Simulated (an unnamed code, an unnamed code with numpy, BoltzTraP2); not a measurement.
# CsLuS2: |S| of electrons against n = N_ionised, fitted and tested on a withheld row

System: CsLuS2, 1 Cs, 1 Lu and 2 S in the cell, space group R-3m. Cell as run: a = 8.229, b = 8.229, c = 8.229 Å, angles 27.8, 27.8, 27.8°, 4 atoms. From the study “What limits the mobility in CsLuS2”.

Method: DFT PBEsol, scalar-relativistic, plane waves, PAW (unnamed code). Settings shared by all rows: cutoff 420 eV. The relaxation-time mobilities include in-scattering, computed again from the inputs after a first pass without it. The continuum model cannot tell whether a carrier traps itself on a few atoms, as holes do in many halides and oxides. Two models stand side by side: the polaron model dresses the carrier and counts polar modes alone, while the relaxation-time model keeps the bare mass and adds acoustic and impurity scattering, so their mobilities need not agree. Hellwarth's formula also reads low where kT is well under the phonon energy, by about 3kT/2ħω. These are closed-form models on parabolic, isotropic bands, good for trends.

Parabolic valleys; elastic rates added, polar scattering with in-scattering (Rode's ladder).

Results; the value marked ? is withheld:

```tsv
n = N_ionised (cm⁻³)	|S| of electrons (μV/K)
1.000e15	1068
1.000e16	?
1.000e17	674
1.000e18	484
1.000e19	298
1.000e20	133
```

**Question.** Choose a law, fit it, and give the withheld |S| of electrons (n = N_ionised = 1.000e16 cm⁻³).

**Law.** For a non-degenerate semiconductor the Seebeck coefficient moves by (k/e) ln 10 = 198 μV/K for each decade of carriers, a straight line in log10 n. Only rows with |S| over 200 μV/K (a picked bound, near the onset of degeneracy) and past any maximum of |S| are used. In symbols, S = c0 + c1 log10 n, with |S| of electrons in μV/K.

**Fit.** Least squares on 4 rows: the means are 17.25 for log10 n and 631 for the value; the sums about the means are Sxx = 8.75 and Sxy = -1687. So c1 = Sxy/Sxx = -192.8 and c0 = 631 − c1 × 17.25 = 3956.8.

```tsv
n = N_ionised (cm⁻³)	log10 n	computed	fit	computed − fit
1.000e15	15	1068	1064.8	3.2
1.000e17	17	674	679.2	-5.2
1.000e18	18	484	486.4	-2.4
1.000e19	19	298	293.6	4.4
```

The slope is -193 μV/K a decade, 97 % of the non-degenerate 198.

**Prediction.** At n = N_ionised = 1.000e16 cm⁻³, log10 n = 16, so the law predicts 872.0 μV/K. The computed value is 870 μV/K, 2.0 below the prediction (0.2 % of it). The row lies between fitted rows, so this is an interpolation. The miss is smaller than the rms residual of the fit, 3.9.

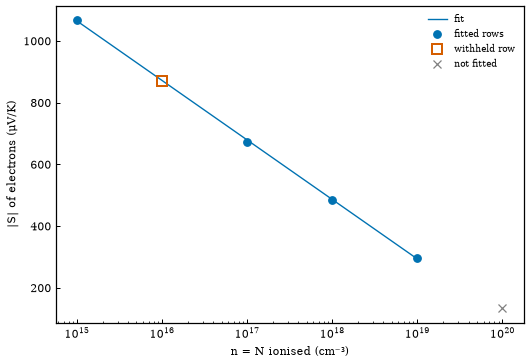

The rows, the fitted law and the withheld row.

Wall times in the study that this comes from, which may hold more runs than are used here (PBEsol, CsLuS2, 4 atoms), all on 2 threads of Intel Xeon 6975P-C (Granite Rapids), shared host:

| program | run | k-mesh | cutoff | dense mesh | runs | wall time |
| --- | --- | --- | --- | --- | --- | --- |
| unnamed code | SCF | 6×6×6 | 420 eV | – | 1 | 1.9 s |
| unnamed code | cell relaxation | 9×9×9 | 420 eV | – | 2 | 14 to 22 s each |
| unnamed code | SCF | 9×9×9 | 420 eV | – | 1 | 4.2 s |
| unnamed code | SCF, dense-mesh levels and bands, from a saved state | 9×9×9 | 420 eV | 18×18×18 | 1 | 20 s |
| unnamed code | SCF and states at listed k-points, from a saved state | 9×9×9 | 420 eV | – | 1 | 8.3 s |
| BoltzTraP2 | BoltzTraP2 interpolation and integration | – | – | 18×18×18 | 1 | 5.6 s |
| unnamed code | relaxation of atoms and states at listed k-points | 6×6×6 | 420 eV | – | 6 | 6.3 to 12 s each |
| unnamed code | DFPT phonons | 9×9×9 | 420 eV | – | 1 | 6.5 min |

[Launcher and loader lines and one remark on files are left out of these logs.]

[Logs are printed without paths, hosts, clocks, repeated set-up lines and the standing remarks that a program may print on its own settings, such as how far it seeks lower states.]

[Hosts, paths, dates, database ids (printed as entryN), source tags and the programs' standing remarks are cut or masked in the printed files.]
